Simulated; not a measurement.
Geometry relaxation, with input and output: Ti8Al24N (part 1 of 3)

The run: geometry relaxation of Ti8Al24N (slab, 33 atoms in the cell). Method and program: DFT PBE, scalar-relativistic, plane waves, PAW, no spin polarisation.

The structure derives from an entry of the Crystallography Open Database. The input holds or restrains some coordinates. Forces given for the steps count only the free coordinates. It belongs to a series of runs on one base structure; here: N at the far end of a hop.

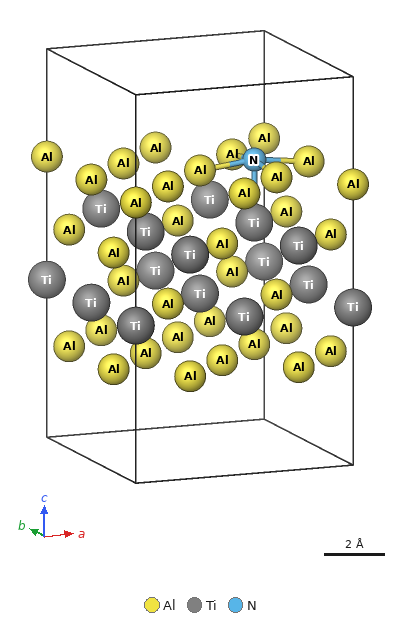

Figure 1. The structure as given in the input (ball-and-stick view of the cell of the calculation, with the vacuum cut short, seen slightly off an axis; bonded neighbours outside the cell are drawn too). An atom can appear more than once, as a periodic image.

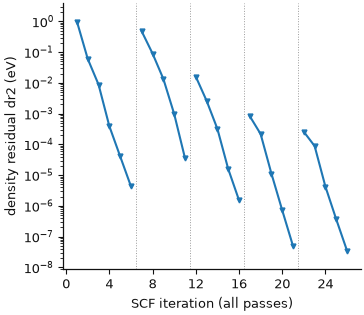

Figure 2. Convergence of the self-consistent field: density residual dr2 against the SCF iteration. The dotted lines part the SCF passes of the relaxation: geometry steps, rejected trials and re-solves on a re-selected basis. The 5 passes take 5 to 6 iterations each, 26 in all.

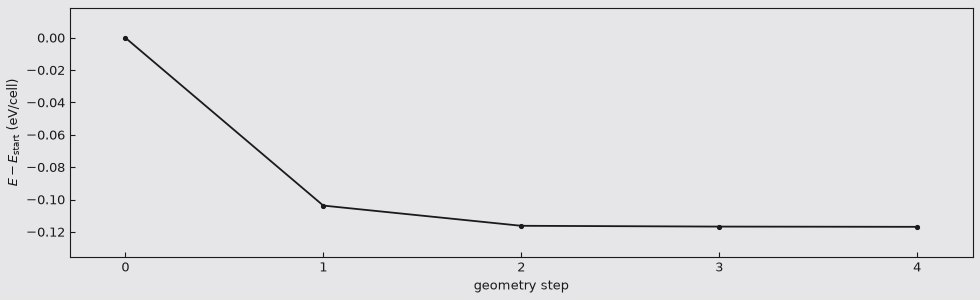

Figure 3. Progress of the restrained relaxation, step by step (the first geometry is step 0 here and step 1 in the log).

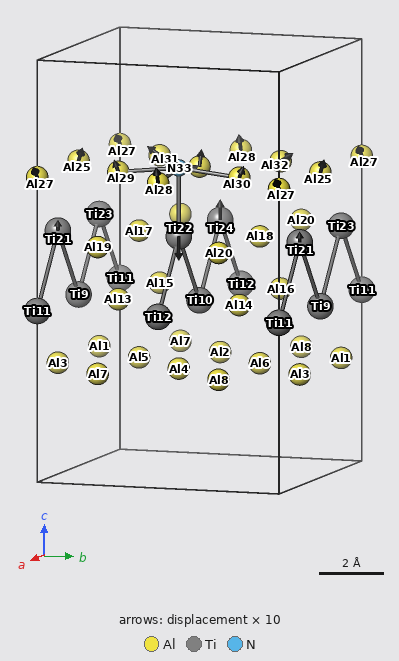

Figure 4. The starting structure with the displacements as black arrows, magnified 10 times (ball-and-stick view of the cell of the calculation, with the vacuum cut short, seen slightly off an axis). The energy falls by 0.117 eV per cell of the calculation in 4 geometry steps. The largest force component goes from 1.3 to 0.005 eV/Å. The largest move is that of Ti22, 0.078 Å. Largest moves by element: Ti 0.078 Å, Al 0.057 Å, N 0.001 Å. The lattice vectors keep their values. Among the contacts that change: Ti22–N33 2.165 → 2.242 Å, Ti10–Ti22 3.013 → 2.954 Å, Ti10–Ti24 3.013 → 3.063 Å, Ti11–Ti21 3.013 → 3.039 Å. Among the angles that change: Al26–N33–Al28 167.3° → 170.5°, Al29–N33–Al30 167.7° → 170.0°. (Atoms are counted from 1 in the order of the input.)

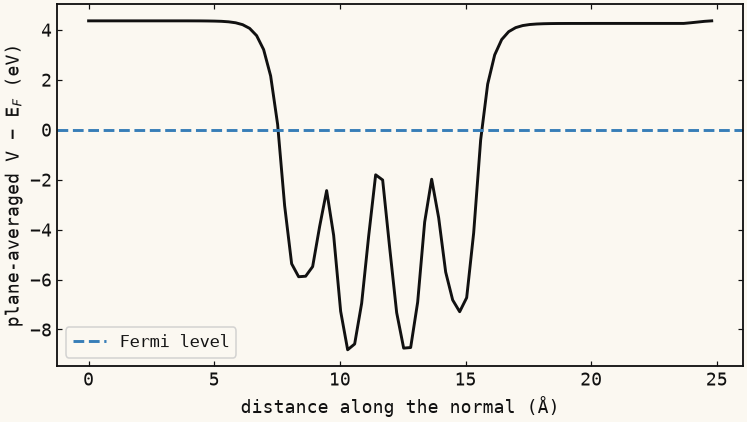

Figure 5. Plane average of the electrostatic potential energy of an electron across the cell, from the Fermi level. The vacuum level lies 4.25 eV above the Fermi level on the upper side and 4.35 eV on the lower.

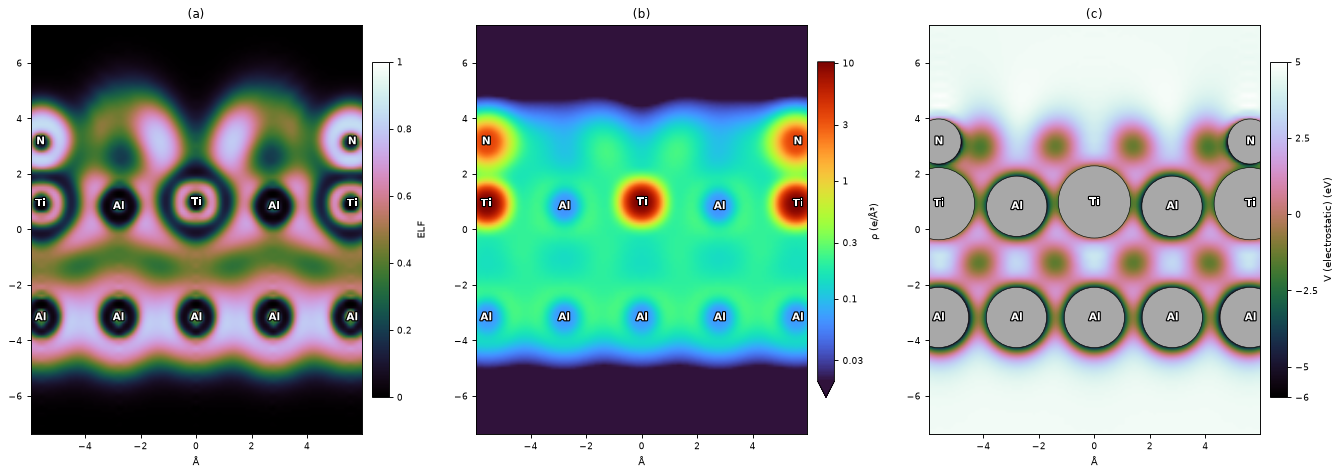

Figure 6. (a) electron localisation function; (b) valence charge density (pseudo); (c) electrostatic potential (local pseudopotential plus Hartree) felt by an electron on the (11̄0) plane of the calculation cell, a cut from vacuum to vacuum. Grey discs, where drawn, cover atomic cores. Ti–N (2.24 Å): the density is about 0.42 e/Å³ at the midpoint; the ELF is about 0.20 at the midpoint (a polar contact without a shared pair, in a metal). The density dies away to nearly zero in the vacuum. The strong features right at Ti lie inside the PAW spheres (semicore, d or f shells) and say nothing about bonding. In a PAW calculation such maps are meaningful between the atoms, not at the nuclei.

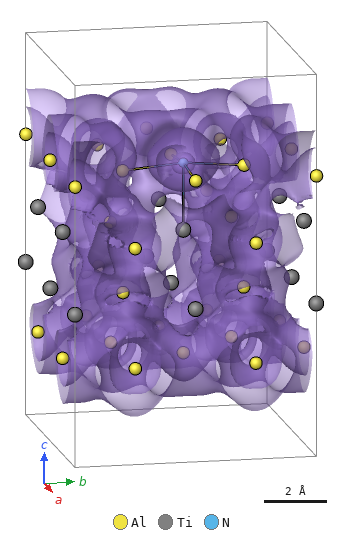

Figure 7. Isosurface of the ELF at 0.6 (purple), seen slightly off an axis. Only the valence region is drawn (cores and ρ < 0.01 e/Å³ removed). Sticks mark near contacts. Profiles from the grid: Al–N (1.99 Å): the ELF is about 0.75 at the midpoint. Ti–N (2.24 Å): the ELF is about 0.20 at the midpoint (a polar contact without a shared pair, in a metal).

These pictures come from the run below.

Input
```yaml
crystal:
  lattice:
    - [7.8665414453, 0.0, 0.0]
    - [0.0, 8.0154941106, 0.0]
    - [0.0, 0.0, 25.0747359992]
  atoms:
    - { symbol: Al, position: [0.25, 0.0, 0.3389866198] }
    - { symbol: Al, position: [0.25, 0.5, 0.3389866198] }
    - { symbol: Al, position: [0.75, 0.0, 0.3389866198] }
    - { symbol: Al, position: [0.75, 0.5, 0.3389866198] }
    - { symbol: Al, position: [0.5, 0.25, 0.3389866198] }
    - { symbol: Al, position: [0.5, 0.75, 0.3389866198] }
    - { symbol: Al, position: [0.0, 0.25, 0.3389866198] }
    - { symbol: Al, position: [0.0, 0.75, 0.3389866198] }
    - { symbol: Ti, position: [0.5, 0.0, 0.4145827906] }
    - { symbol: Ti, position: [0.5, 0.5, 0.4145827906] }
    - { symbol: Ti, position: [0.0, 0.0, 0.4145827906] }
    - { symbol: Ti, position: [0.0, 0.5, 0.4145827906] }
    - { symbol: Al, position: [0.75, 0.25, 0.4227658128] }
    - { symbol: Al, position: [0.75, 0.75, 0.4227658128] }
    - { symbol: Al, position: [0.25, 0.25, 0.4227658128] }
    - { symbol: Al, position: [0.25, 0.75, 0.4227658128] }
    - { symbol: Al, position: [0.5, 0.25, 0.4988611816] }
    - { symbol: Al, position: [0.5, 0.75, 0.4988611816] }
    - { symbol: Al, position: [0.0, 0.25, 0.4988611816] }
    - { symbol: Al, position: [0.0, 0.75, 0.4988611816] }
    - { symbol: Ti, position: [0.75, 0.0, 0.5056031676] }
    - { symbol: Ti, position: [0.75, 0.5, 0.5056031676] }
    - { symbol: Ti, position: [0.25, 0.0, 0.5056031676] }
    - { symbol: Ti, position: [0.25, 0.5, 0.5056031676] }
    - { symbol: Al, position: [0.5, 0.0, 0.5832137864] }
    - { symbol: Al, position: [0.5, 0.5, 0.5832137864] }
    - { symbol: Al, position: [0.0, 0.0, 0.5832137864] }
    - { symbol: Al, position: [0.0, 0.5, 0.5832137864] }
    - { symbol: Al, position: [0.75, 0.25, 0.5833062954] }
    - { symbol: Al, position: [0.75, 0.75, 0.5833062954] }
    - { symbol: Al, position: [0.25, 0.25, 0.5833062954] }
    - { symbol: Al, position: [0.25, 0.75, 0.5833062954] }
    - { symbol: "N", position: [0.7500779298, 0.4999277182, 0.5919362039] }
basis:
  ecutwfc: 420
kpoints:
  mp_grid: { grid: [4, 4, 1] }
hamiltonian:
  xc: pbe
scf:
  occupations: { method: gaussian, width: 0.1 }
output:
  forces: true
  eigenvalues: true
  write_density: true
  write_potential: true
  elf: true
  volumetric_format: npy
relax:
  adjacent_minimum: "off"
  f_tol: 0.02
  max_steps: 70
  constraints: [{ sites: [0, 1, 2, 3, 4, 5, 6, 7, 8, 9, 10, 11, 12, 13, 14, 15] }]
efield:
  axis: 3
  dipole_correction: true
  ramp_width: 0.04
```

Run as:
```bash
dft run input.yaml --threads 4 --pin off --max-ram 10240MiB --backend cpu --events-out ev --progress --plain --runs-dir out
```

Output
```
Engine: dft, x86_64-unknown-linux-gnu
Pseudopotentials: kind: paw
Pseudopotential: Al, paw, valence charge 3, recommended cutoff 420 eV (normal), Al.paw
Pseudopotential: Ti, paw, valence charge 12, recommended cutoff 420 eV (normal), Ti.paw
Pseudopotential: N, paw, valence charge 5, recommended cutoff 420 eV (normal), N.paw
Functional definition: PBE
  parameter kappa = 0.804
  parameter beta = 0.06672455060314922
  exchange = pbe_x(kappa = kappa, mu = beta*pi^2/3)
  correlation = pbe_c(beta = beta)
Crystal: 33 atoms, lattice volume = 1581.068 Å³
Basis set: ecut = 420 eV, 30887 PW (Γ), exchange–correlation on 108×108×360 points (8 copies of the dense FFT grid, shifted against one another)
Bands: 120, of which v1, the nominal top of the filled ones, is band 87 counted from 1 (86 counted from 0)
Symmetry: 1 space group operations
Space group: P1 (ITA 1), of the structure as read, at distance tolerance 1.2e-4 Å
k-points: 10 of 16 (time reversal used)
Non-local potential: Al, projectors of the file, l = 0: 2, l = 1: 2, l = 2: 1
Non-local potential: Ti, projectors of the file, l = 0: 3, l = 1: 2, l = 2: 3, l = 3: 1
Non-local potential: N, projectors of the file, l = 0: 2, l = 1: 2, l = 2: 1
PAW form: soft (Blöchl's): semilocal exchange-correlation on the pseudo side does not see the compensation charge
PAW one-centre angular grid: Al, 110 points (default); XC on 64 Gauss nodes
PAW one-centre angular grid: Ti, 590 points (default); XC on 64 Gauss nodes
PAW one-centre angular grid: N, 110 points (default); XC on 64 Gauss nodes
Initial density: superposition of atomic densities (neutral atoms: chi_scale 0, normalization atom), corrected by the library's trained network
Initial wavefunctions: pseudopotential atomic-orbital guess
Functional: x = pbe(κ = 0.804, μ = 0.2195149727645171), c = pbe(β = 0.06672455060314922)
SCF iter   1: F=—  HF=-33282.479267 eV  |F-HF|=—  |Δ(HF+E_count)|=         —  Δρ=3.42e-3  dr2=9.89e-1  ethr=1.77e-3  p=-0.057 e·Å  D=-6.49e-3 V/Å  ΔV_dip=0.16 eV  dr2_dipole=2.87e-1  V_vac-E_F(+/−)=4.37/4.21 eV  ⟨swp⟩=8.6  Hψ=6359  notcnv=0
efield: sawtooth ramp at fractional position 0.9455 (placed from the atoms, in the widest stretch of the axis that holds none; the zero of the levels goes with the place), width 0.0400; the density the first Hamiltonian is built on has a dipole p = -0.057 e·Å; the dipole correction subtracts the counter field D = -6.49e-3 V/Å, which shifts the + side's vacuum level by +0.16 eV against the − side's; the planar-averaged density in the ramp window peaks in size at 2.8e-6 e/Å³
preconditioner: auto → LDOS  [metal: Δε(μ)=0.044 eV  Ē_g=4.737 eV  σ=0.100 eV  W_gap=0.24  n_scr=194 (ndim 8)  ℏωp=9.7 eV  f_vac=0.573  D(μ)=19.17/eV (n_scr^D=78)  β→1.0]
SCF iter   2: F=—  HF=-33282.436540 eV  |F-HF|=—  |Δ(HF+E_count)|=   4.27e-2  Δρ=1.40e-3  dr2=6.06e-2  ethr=5.72e-4  p=0.030 e·Å  D=3.44e-3 V/Å  ΔV_dip=-0.09 eV  dr2_dipole=5.04e-3  V_vac-E_F(+/−)=4.27/4.36 eV  ⟨swp⟩=2.3  Hψ=1717  notcnv=0  defer=220
SCF iter   3: F=—  HF=-33282.435971 eV  |F-HF|=—  |Δ(HF+E_count)|=   5.69e-4  Δρ=4.79e-4  dr2=8.85e-3  ethr=3.51e-5  p=0.022 e·Å  D=2.55e-3 V/Å  ΔV_dip=-0.06 eV  dr2_dipole=5.50e-4  V_vac-E_F(+/−)=4.28/4.34 eV  ⟨swp⟩=2.0  Hψ=1765  notcnv=0  defer=220
SCF iter   4: F=—  HF=-33282.436346 eV  |F-HF|=—  |Δ(HF+E_count)|=   3.75e-4  Δρ=1.13e-4  dr2=3.91e-4  ethr=5.12e-6  p=0.026 e·Å  D=2.98e-3 V/Å  ΔV_dip=-0.07 eV  dr2_dipole=5.84e-6  V_vac-E_F(+/−)=4.27/4.34 eV  ⟨swp⟩=2.4  Hψ=1833  notcnv=0  defer=108
SCF iter   5: F=—  HF=-33282.436390 eV  |F-HF|=—  |Δ(HF+E_count)|=   4.43e-5  Δρ=3.56e-5  dr2=4.10e-5  ethr=2.26e-7  p=0.027 e·Å  D=3.10e-3 V/Å  ΔV_dip=-0.08 eV  dr2_dipole=2.37e-6  V_vac-E_F(+/−)=4.27/4.35 eV  ⟨swp⟩=2.4  Hψ=1565  notcnv=0  defer=108
SCF iter   6: F=-33282.436398 eV  HF=-33282.436399 eV  |F-HF|=8.43e-7  |Δ(HF+E_count)|=   8.79e-6  Δρ=1.09e-5  dr2=4.33e-6  ethr=5.78e-9  p=0.028 e·Å  D=3.18e-3 V/Å  ΔV_dip=-0.08 eV  dr2_dipole=2.76e-7  V_vac-E_F(+/−)=4.27/4.35 eV  ⟨swp⟩=26.8  Hψ=13577  notcnv=0
SCF 1 converged in 6 iterations: F = -33282.436398 eV  dr2 = 4.33e-6
  greatest PAW one-centre occupation: 0.999 electrons in one spin orbital (limit 2), on the Ti atom at site 10 (counted from 0), in its partial waves of l = 0
relax step   1: F+E_penalty+E_count = -33282.43639813 eV  Δ(F+E_penalty+E_count) = +0.000e0 eV  max|allowed force component| = 1.316e0 eV/Å  Δτ_max = 0.0000 Å  (6 SCF iters, dr2 threshold 1.00e-5 eV, accepted)
Initial density: handed on by an earlier stage of this run
Initial wavefunctions: those handed on with the density
iter 1 solved again at ethr=2.83e-4 eV; its pass at ethr=3.10e-3 eV (dr2=4.90e-1 eV) is discarded
SCF iter   1: F=—  HF=-33282.593659 eV  |F-HF|=—  |Δ(HF+E_count)|=         —  Δρ=3.06e-3  dr2=4.73e-1  ethr=2.83e-4  p=0.028 e·Å  D=3.18e-3 V/Å  ΔV_dip=-0.08 eV  dr2_dipole=4.77e-4  V_vac-E_F(+/−)=4.26/4.34 eV  ⟨swp⟩=1.0  Hψ=3605  notcnv=0  defer=230
efield: sawtooth ramp at fractional position 0.9455 (handed on by an earlier solve), width 0.0400; the density the first Hamiltonian is built on has a dipole p = 0.028 e·Å; the dipole correction subtracts the counter field D = 3.18e-3 V/Å, which shifts the + side's vacuum level by -0.08 eV against the − side's; the planar-averaged density in the ramp window peaks in size at 1.2e-6 e/Å³
preconditioner: auto → LDOS  [metal: Δε(μ)=0.035 eV  Ē_g=4.702 eV  σ=0.100 eV  W_gap=0.20  n_scr=194 (ndim 8)  ℏωp=9.7 eV  f_vac=0.568  D(μ)=18.55/eV (n_scr^D=74)  β→1.0]
SCF iter   2: F=—  HF=-33282.547158 eV  |F-HF|=—  |Δ(HF+E_count)|=   4.65e-2  Δρ=1.57e-3  dr2=9.03e-2  ethr=2.74e-4  p=0.038 e·Å  D=4.35e-3 V/Å  ΔV_dip=-0.11 eV  dr2_dipole=1.30e-4  V_vac-E_F(+/−)=4.25/4.36 eV  ⟨swp⟩=2.2  Hψ=1473  notcnv=0  defer=230
SCF iter   3: F=—  HF=-33282.541244 eV  |F-HF|=—  |Δ(HF+E_count)|=   5.91e-3  Δρ=5.32e-4  dr2=1.35e-2  ethr=5.22e-5  p=0.039 e·Å  D=4.49e-3 V/Å  ΔV_dip=-0.11 eV  dr2_dipole=2.13e-5  V_vac-E_F(+/−)=4.24/4.35 eV  ⟨swp⟩=2.1  Hψ=1816  notcnv=0  defer=231
SCF iter   4: F=—  HF=-33282.540166 eV  |F-HF|=—  |Δ(HF+E_count)|=   1.08e-3  Δρ=1.42e-4  dr2=9.81e-4  ethr=7.83e-6  p=0.039 e·Å  D=4.45e-3 V/Å  ΔV_dip=-0.11 eV  dr2_dipole=1.16e-5  V_vac-E_F(+/−)=4.24/4.35 eV  ⟨swp⟩=2.0  Hψ=1371  notcnv=0  defer=230
SCF iter   5: F=-33282.540137 eV  HF=-33282.540153 eV  |F-HF|=1.63e-5  |Δ(HF+E_count)|=   1.35e-5  Δρ=2.97e-5  dr2=3.59e-5  ethr=5.78e-8  p=0.039 e·Å  D=4.45e-3 V/Å  ΔV_dip=-0.11 eV  dr2_dipole=4.18e-6  V_vac-E_F(+/−)=4.24/4.35 eV  ⟨swp⟩=25.9  Hψ=14111  notcnv=0
SCF 2 converged in 5 iterations: F = -33282.540137 eV  dr2 = 3.59e-5
  Residual-converged pass: ⟨swp⟩=1.1  Hψ=1241  notcnv=0  max |occ|·‖R‖ = 7.0e-9 eV (tolerance 1.0e-8 eV)  dr2=3.59e-5  dr2_onsite=1.13e-6  max |Δocc| = 4.6e-11
  greatest PAW one-centre occupation: 0.999 electrons in one spin orbital (limit 2), on the Ti atom at site 21 (counted from 0), in its partial waves of l = 0
relax step   2: F+E_penalty+E_count = -33282.54013668 eV  Δ(F+E_penalty+E_count) = -1.037e-1 eV  max|allowed force component| = 2.230e-1 eV/Å  Δτ_max = 0.1009 Å  (5 SCF iters, dr2 threshold 1.00e-4 eV, accepted)
```

Cost: the PBE relaxation behind this (33 atoms in its input) took 2.5 min of wall time on 4 threads of Intel Xeon 6975P-C (Granite Rapids), with a peak memory of 4.3 GiB. The host was shared with other jobs. The program was a development build.
